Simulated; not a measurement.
Run report: Ta$_{3}$N, geometry relaxation (part 1 of 2)

The run: geometry relaxation of Ta$_{3}$N (slab, 4 atoms in the cell). Method and program: DFT PBE, scalar-relativistic, plane waves, PAW, PAW set soft_1, no spin polarisation.

The structure derives from an entry of the Crystallography Open Database. The input holds or restrains some coordinates. Forces given for the steps count only the free coordinates. Figures and captions count atoms from 1; the log counts them from 0 in places.

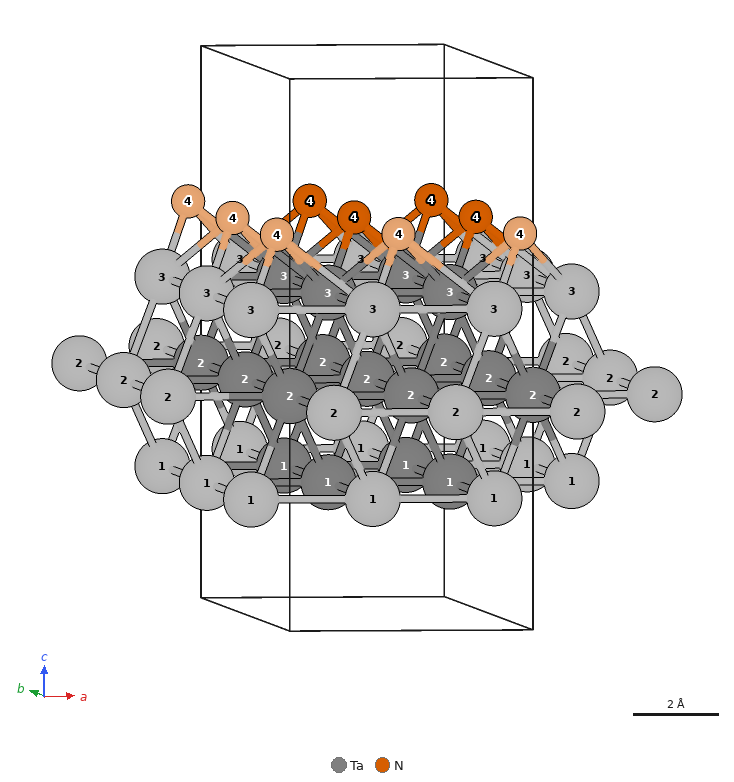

**Figure 1.** The input geometry (ball-and-stick view of the 2 × 2 repeat of the cell, with the vacuum cut short, seen slightly off an axis; neighbours outside the cell are drawn fainter; atoms are numbered from 1 in the order of the input). An atom can appear more than once, as a periodic image.

Input file
```yaml
crystal:
  lattice:
    - [2.8743098524, 0.0, 0.0]
    - [-0.9581032841, 2.7099253172, 0.0]
    - [0.0, 0.0, 20.026689704]
  atoms:
    - { symbol: Ta, position: [0.5, 0.5, 0.1997334587] }
    - { symbol: Ta, position: [0.0, 0.0, 0.3127671377] }
    - { symbol: Ta, position: [0.5, 0.5, 0.4257663064] }
    - { symbol: "N", position: [0.8333333333, 0.8333333333, 0.5086556917] }
basis:
  ecutwfc: 420
kpoints:
  mp_grid: { grid: [10, 10, 1] }
hamiltonian:
  xc: pbe
  pseudopotentials: { kind: paw, paw: { folder: soft_1 } }
scf:
  occupations: { method: gaussian, width: 0.1 }
output:
  forces: true
  eigenvalues: true
  write_density: true
  write_potential: true
  elf: true
  volumetric_format: npy
relax:
  adjacent_minimum: "off"
  f_tol: 0.025
  max_steps: 16
  constraints: [{ sites: [0, 1, 2] }, { sites: [3], fix: xy }]
efield:
  axis: 3
  dipole_correction: true
  ramp_width: 0.04
```

Hardware: 1 thread of Arm Neoverse V2, 24 GiB of memory available, shared host.

Command:
```bash
dft run input.yaml --threads 1 --pin off --max-ram 3072MiB --backend cpu --events-out ev --progress --plain --runs-dir out
```

What the program printed
```
Engine: dft, aarch64-unknown-linux-gnu
Pseudopotentials: kind: paw
Pseudopotential: Ta, paw, valence charge 13, recommended cutoff 420 eV (normal), [file]
Pseudopotential: N, paw, valence charge 5, recommended cutoff 420 eV (normal), [file]
Functional definition: PBE
  parameter kappa = 0.804
  parameter beta = 0.06672455060314922
  exchange = pbe_x(kappa = kappa, mu = beta*pi^2/3)
  correlation = pbe_c(beta = beta)
Crystal: 4 atoms, lattice volume = 155.991 Å³
Basis set: ecut = 420 eV, 3057 PW (Γ), exchange–correlation on 40×40×270 points (8 copies of the dense FFT grid, shifted against one another)
Bands: 27, of which v1, the nominal top of the filled ones, is band 22 counted from 1 (21 counted from 0)
Symmetry: 2 space group operations
Space group: Cm (ITA 8), of the structure as read, at distance tolerance 5.4e-5 Å
k-points: 31 of 100 (time reversal used)
Non-local potential: Ta, projectors of the file, l = 0: 3, l = 1: 2, l = 2: 2, l = 3: 1
Non-local potential: N, projectors of the file, l = 0: 2, l = 1: 2, l = 2: 1
PAW form: soft (Blöchl's): semilocal exchange-correlation on the pseudo side does not see the compensation charge
PAW one-centre angular grid: Ta, 590 points (default); XC on 64 Gauss nodes
PAW one-centre angular grid: N, 110 points (default); XC on 64 Gauss nodes
Initial density: superposition of atomic densities (neutral atoms: chi_scale 0, normalization atom)
Initial wavefunctions: pseudopotential atomic-orbital guess
Functional: x = pbe(κ = 0.804, μ = 0.2195149727645171), c = pbe(β = 0.06672455060314922)
SCF iter   1: F=—  HF=-30183.063307 eV  |F-HF|=—  |Δ(HF+E_count)|=         —  Δρ=6.44e-2  dr2=4.04e1  ethr=3.10e-3  p=-0.000 e·Å  D=-4.32e-6 V/Å  ΔV_dip=0.00 eV  dr2_dipole=2.08e1  V_vac-E_F(+/−)=7.68/7.68 eV  ⟨swp⟩=7.5  Hψ=4139  notcnv=0
efield: sawtooth ramp at fractional position 0.8342 (placed from the atoms, in the widest stretch of the axis that holds none; the zero of the levels goes with the place), width 0.0400; the density the first Hamiltonian is built on has a dipole p = -0.000 e·Å; the dipole correction subtracts the counter field D = -4.32e-6 V/Å, which shifts the + side's vacuum level by +0.00 eV against the − side's; the planar-averaged density in the ramp window peaks in size at 3.3e-6 e/Å³
preconditioner: auto → LDOS  [metal: Δε(μ)=0.008 eV  Ē_g=5.693 eV  σ=0.100 eV  W_gap=0.05  n_scr=14 (ndim 8)  ℏωp=13.3 eV  f_vac=0.514  D(μ)=3.18/eV (n_scr^D=12)  β→1.0]
SCF iter   2: F=—  HF=-30181.557746 eV  |F-HF|=—  |Δ(HF+E_count)|=    1.51e0  Δρ=4.73e-2  dr2=1.35e1  ethr=3.10e-3  p=-0.231 e·Å  D=-2.68e-1 V/Å  ΔV_dip=5.36 eV  dr2_dipole=6.49e0  V_vac-E_F(+/−)=8.55/3.19 eV  ⟨swp⟩=4.0  Hψ=2276  notcnv=0  defer=12
SCF iter   3: F=—  HF=-30180.621203 eV  |F-HF|=—  |Δ(HF+E_count)|=   9.37e-1  Δρ=7.23e-3  dr2=2.05e-1  ethr=3.10e-3  p=-0.113 e·Å  D=-1.31e-1 V/Å  ΔV_dip=2.62 eV  dr2_dipole=5.34e-2  V_vac-E_F(+/−)=7.89/5.27 eV  ⟨swp⟩=3.5  Hψ=1928  notcnv=0  defer=11
SCF iter   4: F=—  HF=-30180.593890 eV  |F-HF|=—  |Δ(HF+E_count)|=   2.73e-2  Δρ=2.03e-3  dr2=9.01e-3  ethr=4.66e-4  p=-0.129 e·Å  D=-1.50e-1 V/Å  ΔV_dip=3.00 eV  dr2_dipole=7.59e-4  V_vac-E_F(+/−)=7.96/4.96 eV  ⟨swp⟩=2.3  Hψ=1490  notcnv=0  defer=13
SCF iter   5: F=—  HF=-30180.594457 eV  |F-HF|=—  |Δ(HF+E_count)|=   5.68e-4  Δρ=7.69e-4  dr2=2.08e-3  ethr=2.05e-5  p=-0.130 e·Å  D=-1.51e-1 V/Å  ΔV_dip=3.03 eV  dr2_dipole=1.18e-4  V_vac-E_F(+/−)=7.95/4.92 eV  ⟨swp⟩=3.0  Hψ=1636  notcnv=0  defer=13
SCF iter   6: F=—  HF=-30180.594280 eV  |F-HF|=—  |Δ(HF+E_count)|=   1.77e-4  Δρ=2.44e-4  dr2=1.57e-4  ethr=4.73e-6  p=-0.132 e·Å  D=-1.53e-1 V/Å  ΔV_dip=3.07 eV  dr2_dipole=7.09e-5  V_vac-E_F(+/−)=7.94/4.87 eV  ⟨swp⟩=2.3  Hψ=1247  notcnv=0  defer=13
SCF iter   7: F=—  HF=-30180.594310 eV  |F-HF|=—  |Δ(HF+E_count)|=   3.03e-5  Δρ=7.84e-5  dr2=2.22e-5  ethr=3.58e-7  p=-0.133 e·Å  D=-1.55e-1 V/Å  ΔV_dip=3.10 eV  dr2_dipole=3.72e-7  V_vac-E_F(+/−)=7.94/4.84 eV  ⟨swp⟩=2.3  Hψ=1310  notcnv=0  defer=13
SCF iter   8: F=-30180.594312 eV  HF=-30180.594314 eV  |F-HF|=2.00e-6  |Δ(HF+E_count)|=   3.54e-6  Δρ=3.06e-5  dr2=4.14e-6  ethr=3.55e-8  p=-0.134 e·Å  D=-1.56e-1 V/Å  ΔV_dip=3.12 eV  dr2_dipole=2.19e-7  V_vac-E_F(+/−)=7.94/4.82 eV  ⟨swp⟩=21.2  Hψ=9298  notcnv=0
SCF 1 converged in 8 iterations: F = -30180.594312 eV  dr2 = 4.14e-6
  greatest PAW one-centre occupation: 0.999 electrons in one spin orbital (limit 2), on the Ta atom at site 1 (counted from 0), in its partial waves of l = 0
relax step   1: F+E_penalty+E_count = -30180.59431166 eV  Δ(F+E_penalty+E_count) = +0.000e0 eV  max|allowed force component| = 3.661e0 eV/Å  Δτ_max = 0.0000 Å  (8 SCF iters, dr2 threshold 1.56e-5 eV, accepted)
Initial density: handed on by an earlier stage of this run
Initial wavefunctions: those handed on with the density
iter 1 solved again at ethr=2.81e-3 eV; its pass at ethr=3.10e-3 eV (dr2=1.23e0 eV) is discarded
SCF iter   1: F=—  HF=-30181.208347 eV  |F-HF|=—  |Δ(HF+E_count)|=         —  Δρ=2.20e-2  dr2=1.27e0  ethr=2.81e-3  p=-0.134 e·Å  D=-1.56e-1 V/Å  ΔV_dip=3.12 eV  dr2_dipole=2.46e-1  V_vac-E_F(+/−)=7.97/4.86 eV  ⟨swp⟩=1.1  Hψ=3214  notcnv=0  defer=12
efield: sawtooth ramp at fractional position 0.8342 (handed on by an earlier solve), width 0.0400; the density the first Hamiltonian is built on has a dipole p = -0.134 e·Å; the dipole correction subtracts the counter field D = -1.56e-1 V/Å, which shifts the + side's vacuum level by +3.12 eV against the − side's; the planar-averaged density in the ramp window peaks in size at 4.2e-6 e/Å³
preconditioner: auto → LDOS  [metal: Δε(μ)=0.039 eV  Ē_g=5.420 eV  σ=0.100 eV  W_gap=0.22  n_scr=14 (ndim 8)  ℏωp=13.3 eV  f_vac=0.529  D(μ)=2.96/eV (n_scr^D=10)  β→1.0]
SCF iter   2: F=—  HF=-30181.132994 eV  |F-HF|=—  |Δ(HF+E_count)|=   7.54e-2  Δρ=9.49e-3  dr2=2.20e-1  ethr=2.81e-3  p=-0.114 e·Å  D=-1.33e-1 V/Å  ΔV_dip=2.65 eV  dr2_dipole=6.33e-3  V_vac-E_F(+/−)=7.51/4.86 eV  ⟨swp⟩=2.1  Hψ=1277  notcnv=0  defer=12
SCF iter   3: F=—  HF=-30181.116158 eV  |F-HF|=—  |Δ(HF+E_count)|=   1.68e-2  Δρ=3.23e-3  dr2=3.55e-2  ethr=5.01e-4  p=-0.121 e·Å  D=-1.40e-1 V/Å  ΔV_dip=2.81 eV  dr2_dipole=4.79e-3  V_vac-E_F(+/−)=7.66/4.85 eV  ⟨swp⟩=2.2  Hψ=1544  notcnv=0  defer=13
SCF iter   4: F=—  HF=-30181.112671 eV  |F-HF|=—  |Δ(HF+E_count)|=   3.49e-3  Δρ=3.93e-4  dr2=1.53e-3  ethr=8.07e-5  p=-0.120 e·Å  D=-1.39e-1 V/Å  ΔV_dip=2.78 eV  dr2_dipole=5.36e-4  V_vac-E_F(+/−)=7.64/4.86 eV  ⟨swp⟩=2.0  Hψ=1114  notcnv=0  defer=13
SCF iter   5: F=—  HF=-30181.112424 eV  |F-HF|=—  |Δ(HF+E_count)|=   2.46e-4  Δρ=3.83e-4  dr2=3.16e-4  ethr=3.48e-6  p=-0.120 e·Å  D=-1.40e-1 V/Å  ΔV_dip=2.80 eV  dr2_dipole=3.18e-5  V_vac-E_F(+/−)=7.66/4.86 eV  ⟨swp⟩=2.8  Hψ=1201  notcnv=0  defer=13
SCF iter   6: F=—  HF=-30181.112387 eV  |F-HF|=—  |Δ(HF+E_count)|=   3.77e-5  Δρ=1.16e-4  dr2=2.23e-5  ethr=2.27e-7  p=-0.120 e·Å  D=-1.39e-1 V/Å  ΔV_dip=2.79 eV  dr2_dipole=9.27e-7  V_vac-E_F(+/−)=7.65/4.86 eV  ⟨swp⟩=19.0  Hψ=9963  notcnv=0
SCF iter   7: F=-30181.112383 eV  HF=-30181.112385 eV  |F-HF|=1.30e-6  |Δ(HF+E_count)|=   1.87e-6  Δρ=2.01e-5  dr2=1.51e-6  ethr=5.06e-8  p=-0.120 e·Å  D=-1.39e-1 V/Å  ΔV_dip=2.79 eV  dr2_dipole=2.59e-7  V_vac-E_F(+/−)=7.65/4.86 eV  ⟨swp⟩=15.5  Hψ=8187  notcnv=0
SCF 2 converged in 7 iterations: F = -30181.112383 eV  dr2 = 1.51e-6
relax step   2: F+E_penalty+E_count = -30181.11238336 eV  Δ(F+E_penalty+E_count) = -5.181e-1 eV  max|allowed force component| = 1.321e0 eV/Å  Δτ_max = 0.1950 Å  (7 SCF iters, dr2 threshold 1.00e-4 eV, accepted)
iter 1 solved again at ethr=3.52e-4 eV; its pass at ethr=3.10e-3 eV (dr2=1.55e-1 eV) is discarded
SCF iter   1: F=—  HF=-30181.171924 eV  |F-HF|=—  |Δ(HF+E_count)|=         —  Δρ=9.20e-3  dr2=1.58e-1  ethr=3.52e-4  p=-0.120 e·Å  D=-1.39e-1 V/Å  ΔV_dip=2.79 eV  dr2_dipole=1.98e-2  V_vac-E_F(+/−)=7.65/4.87 eV  ⟨swp⟩=1.6  Hψ=3113  notcnv=0  defer=12
efield: sawtooth ramp at fractional position 0.8342 (handed on by an earlier solve), width 0.0400; the density the first Hamiltonian is built on has a dipole p = -0.120 e·Å; the dipole correction subtracts the counter field D = -1.39e-1 V/Å, which shifts the + side's vacuum level by +2.79 eV against the − side's; the planar-averaged density in the ramp window peaks in size at 5.7e-6 e/Å³
preconditioner: auto → LDOS  [metal: Δε(μ)=0.021 eV  Ē_g=5.500 eV  σ=0.100 eV  W_gap=0.12  n_scr=14 (ndim 8)  ℏωp=13.3 eV  f_vac=0.534  D(μ)=3.22/eV (n_scr^D=12)  β→1.0]
SCF iter   2: F=—  HF=-30181.156435 eV  |F-HF|=—  |Δ(HF+E_count)|=   1.55e-2  Δρ=3.70e-3  dr2=2.14e-2  ethr=3.52e-4  p=-0.106 e·Å  D=-1.23e-1 V/Å  ΔV_dip=2.46 eV  dr2_dipole=2.20e-4  V_vac-E_F(+/−)=7.33/4.87 eV  ⟨swp⟩=2.3  Hψ=1299  notcnv=0  defer=12
SCF iter   3: F=—  HF=-30181.153592 eV  |F-HF|=—  |Δ(HF+E_count)|=   2.84e-3  Δρ=9.88e-4  dr2=2.93e-3  ethr=4.87e-5  p=-0.111 e·Å  D=-1.28e-1 V/Å  ΔV_dip=2.57 eV  dr2_dipole=2.97e-4  V_vac-E_F(+/−)=7.44/4.87 eV  ⟨swp⟩=3.0  Hψ=1372  notcnv=0  defer=12
SCF iter   4: F=—  HF=-30181.153190 eV  |F-HF|=—  |Δ(HF+E_count)|=   4.02e-4  Δρ=1.92e-4  dr2=1.27e-4  ethr=6.65e-6  p=-0.110 e·Å  D=-1.28e-1 V/Å  ΔV_dip=2.56 eV  dr2_dipole=2.19e-5  V_vac-E_F(+/−)=7.43/4.87 eV  ⟨swp⟩=2.1  Hψ=1166  notcnv=0  defer=12
SCF iter   5: F=-30181.153157 eV  HF=-30181.153172 eV  |F-HF|=1.52e-5  |Δ(HF+E_count)|=   1.74e-5  Δρ=7.56e-5  dr2=1.64e-5  ethr=2.27e-7  p=-0.110 e·Å  D=-1.27e-1 V/Å  ΔV_dip=2.55 eV  dr2_dipole=3.17e-6  V_vac-E_F(+/−)=7.42/4.87 eV  ⟨swp⟩=18.2  Hψ=9703  notcnv=0
SCF 3 converged in 5 iterations: F = -30181.153157 eV  dr2 = 1.64e-5
relax step   3: F+E_penalty+E_count = -30181.15315691 eV  Δ(F+E_penalty+E_count) = -4.077e-2 eV  max|allowed force component| = 4.759e-1 eV/Å  Δτ_max = 0.0877 Å  (5 SCF iters, dr2 threshold 1.00e-4 eV, accepted)
SCF iter   1: F=—  HF=-30181.159167 eV  |F-HF|=—  |Δ(HF+E_count)|=         —  Δρ=2.14e-3  dr2=7.12e-3  ethr=2.12e-4  p=-0.110 e·Å  D=-1.27e-1 V/Å  ΔV_dip=2.55 eV  dr2_dipole=6.89e-4  V_vac-E_F(+/−)=7.42/4.87 eV  ⟨swp⟩=2.0  Hψ=1714  notcnv=0  defer=11
efield: sawtooth ramp at fractional position 0.8342 (handed on by an earlier solve), width 0.0400; the density the first Hamiltonian is built on has a dipole p = -0.110 e·Å; the dipole correction subtracts the counter field D = -1.27e-1 V/Å, which shifts the + side's vacuum level by +2.55 eV against the − side's; the planar-averaged density in the ramp window peaks in size at 6.2e-6 e/Å³
preconditioner: auto → LDOS  [metal: Δε(μ)=0.031 eV  Ē_g=5.430 eV  σ=0.100 eV  W_gap=0.17  n_scr=14 (ndim 8)  ℏωp=13.3 eV  f_vac=0.533  D(μ)=3.38/eV (n_scr^D=12)  β→1.0]
SCF iter   2: F=—  HF=-30181.158263 eV  |F-HF|=—  |Δ(HF+E_count)|=   9.04e-4  Δρ=8.19e-4  dr2=9.30e-4  ethr=1.62e-5  p=-0.113 e·Å  D=-1.31e-1 V/Å  ΔV_dip=2.63 eV  dr2_dipole=8.72e-6  V_vac-E_F(+/−)=7.50/4.87 eV  ⟨swp⟩=2.1  Hψ=1382  notcnv=0  defer=11
SCF iter   3: F=—  HF=-30181.158144 eV  |F-HF|=—  |Δ(HF+E_count)|=   1.19e-4  Δρ=1.81e-4  dr2=7.79e-5  ethr=2.11e-6  p=-0.112 e·Å  D=-1.30e-1 V/Å  ΔV_dip=2.61 eV  dr2_dipole=3.81e-6  V_vac-E_F(+/−)=7.48/4.87 eV  ⟨swp⟩=3.1  Hψ=1457  notcnv=0  defer=11
SCF iter   4: F=-30181.158131 eV  HF=-30181.158131 eV  |F-HF|=3.07e-7  |Δ(HF+E_count)|=   1.32e-5  Δρ=3.35e-5  dr2=2.30e-6  ethr=6.68e-8  p=-0.112 e·Å  D=-1.30e-1 V/Å  ΔV_dip=2.61 eV  dr2_dipole=5.26e-8  V_vac-E_F(+/−)=7.48/4.87 eV  ⟨swp⟩=19.1  Hψ=9302  notcnv=0
SCF 4 converged in 4 iterations: F = -30181.158131 eV  dr2 = 2.30e-6
  Residual-converged pass: ⟨swp⟩=1.0  Hψ=961  notcnv=0  max |occ|·‖R‖ = 7.0e-9 eV (tolerance 1.0e-8 eV)  dr2=2.30e-6  dr2_onsite=6.10e-8  max |Δocc| = 2.6e-10
relax step   4: F+E_penalty+E_count = -30181.15813058 eV  Δ(F+E_penalty+E_count) = -4.974e-3 eV  max|allowed force component| = 6.911e-3 eV/Å  Δτ_max = 0.0213 Å  (4 SCF iters, dr2 threshold 2.94e-5 eV, accepted)
iter 1 solved again at ethr=5.25e-9 eV; its pass at ethr=3.10e-3 eV (dr2=2.31e-6 eV) is discarded
SCF iter   1: F=—  HF=-30181.158155 eV  |F-HF|=—  |Δ(HF+E_count)|=         —  Δρ=3.35e-5  dr2=2.31e-6  ethr=5.25e-9  p=-0.112 e·Å  D=-1.30e-1 V/Å  ΔV_dip=2.61 eV  dr2_dipole=5.50e-8  V_vac-E_F(+/−)=7.48/4.87 eV  ⟨swp⟩=1.0  Hψ=2419  notcnv=0
efield: sawtooth ramp at fractional position 0.8342 (handed on by an earlier solve), width 0.0400; the density the first Hamiltonian is built on has a dipole p = -0.112 e·Å; the dipole correction subtracts the counter field D = -1.30e-1 V/Å, which shifts the + side's vacuum level by +2.61 eV against the − side's; the planar-averaged density in the ramp window peaks in size at 6.1e-6 e/Å³
preconditioner: auto → LDOS  [metal: Δε(μ)=0.027 eV  Ē_g=5.436 eV  σ=0.100 eV  W_gap=0.15  n_scr=14 (ndim 8)  ℏωp=13.3 eV  f_vac=0.533  D(μ)=3.35/eV (n_scr^D=12)  β→1.0]
SCF iter   2: F=—  HF=-30181.158132 eV  |F-HF|=—  |Δ(HF+E_count)|=   2.30e-5  Δρ=1.56e-5  dr2=4.55e-7  ethr=5.25e-9  p=-0.113 e·Å  D=-1.31e-1 V/Å  ΔV_dip=2.61 eV  dr2_dipole=1.23e-8  V_vac-E_F(+/−)=7.48/4.87 eV  ⟨swp⟩=2.1  Hψ=1451  notcnv=0
SCF iter   3: F=-30181.158132 eV  HF=-30181.158132 eV  |F-HF|=5.12e-8  |Δ(HF+E_count)|=   8.46e-8  Δρ=3.67e-6  dr2=4.67e-8  ethr=2.27e-10  p=-0.113 e·Å  D=-1.31e-1 V/Å  ΔV_dip=2.61 eV  dr2_dipole=3.21e-10  V_vac-E_F(+/−)=7.48/4.87 eV  ⟨swp⟩=12.9  Hψ=7096  notcnv=0
SCF 5 converged in 3 iterations: F = -30181.158132 eV  dr2 = 4.67e-8
relax step   5: F+E_penalty+E_count = -30181.15813187 eV  Δ(F+E_penalty+E_count) = -1.293e-6 eV  max|allowed force component| = 8.795e-3 eV/Å  Δτ_max = 0.0000 Å  (3 SCF iters, accepted)
```

Cost: the PBE relaxation behind this (4 atoms in its input) took 80 s on one thread of Arm Neoverse V2. The machine was shared with other jobs. The program was a development build.
